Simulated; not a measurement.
# AgBr: electron bands

Bromargyrite (AgBr) in the cubic space group Fm3̄m; a = 5.843 Å. The bands below were computed with PBE (a plane-wave cutoff of 420 eV and 8 × 8 × 8 k-points). Dots are the computed points. Zero is the top of the valence band.

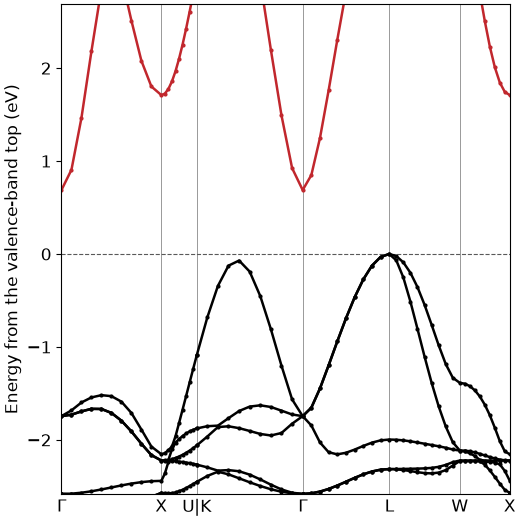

On the lines shown, the highest filled state is at L, the lowest empty one at Γ. The gap between them is 0.69 eV and indirect; the smallest vertical gap is 2.43 eV, at Γ. PBE as a rule gives too small a gap, so the measured one is probably larger. The run leaves out spin–orbit coupling, which splits some of these bands by up to a few tenths of an eV.

| point | highest filled (eV) | lowest empty (eV) | difference (eV) |
| --- | --- | --- | --- |
| Γ | −1.74 | 0.69 | 2.43 |
| X | −2.15 | 1.71 | 3.86 |
| U | −1.09 | 3.00 | 4.09 |
| K | −1.09 | 3.00 | 4.09 |
| L | 0.00 | 3.88 | 3.88 |
| W | −1.39 | 3.71 | 5.10 |

Some of these levels lie outside the frame of the plot.

The run (SCF and bands, PBE, AgBr, 2 atoms, k-mesh 8×8×8, cutoff 420 eV) took 6.2 s on 1 × NVIDIA H100 80GB HBM3 (shared by up to 6 runs) with 3 threads of AMD EPYC 7R13 (Zen 3), shared host.
